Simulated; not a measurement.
```yaml
crystal:
  lattice:
    - [3.47065, 0.00000, 0.00000]
    - [-1.73533, 3.00567, 0.00000]
    - [0.00000, 0.00000, 13.78474]
  atoms:
    - { symbol: Te, position: [0.66667, 0.33333, 0.37900] }
    - { symbol: Te, position: [0.33333, 0.66667, 0.87900] }
    - { symbol: Te, position: [0.66667, 0.33333, 0.12100] }
    - { symbol: Te, position: [0.33333, 0.66667, 0.62100] }
    - { symbol: Mo, position: [0.66667, 0.33333, 0.75000] }
    - { symbol: Mo, position: [0.33333, 0.66667, 0.25000] }
```

Space group P6₃/mmc.

These are results of Kohn-Sham DFT of a periodic cell, LDA, spin-orbit coupling, built-in PAW, not measurements.

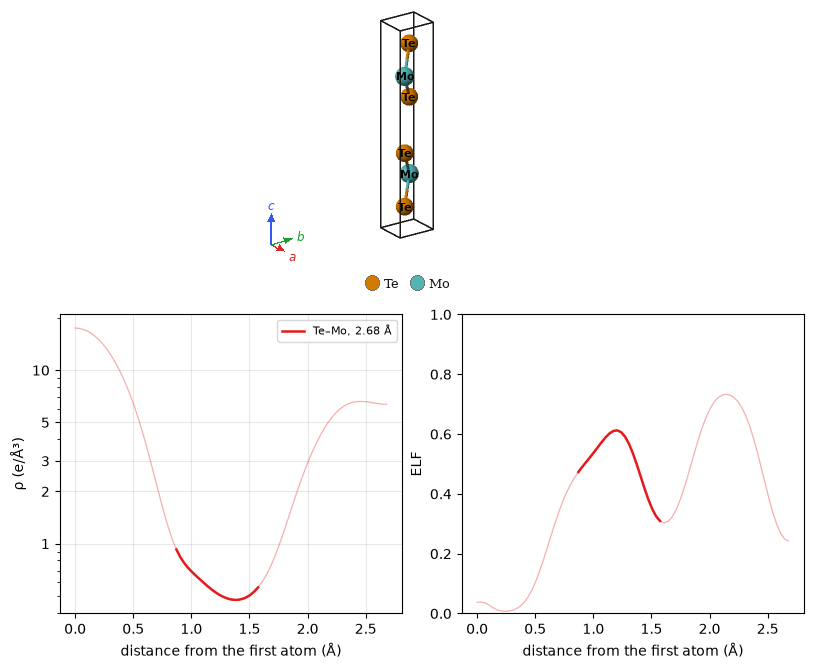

Te₂Mo. Valence electron density and ELF along straight lines between neighbouring atoms. Thin, pale parts lie inside the atomic spheres. The structure is drawn too.

In a PAW calculation such maps are meaningful between the atoms, not at the nuclei.

Q: What can be read from the curves?

A: Te–Mo (2.68 Å): the density is about 0.48 e/Å³ at the midpoint; the ELF is about 0.55 at the midpoint.

The LDA single point with spin-orbit coupling behind this (6 atoms in its input) took 63 s (wall time) on 2 threads of Arm Neoverse V1, with a peak memory of 1.1 GiB. The host was shared with other jobs. The program was a development build.
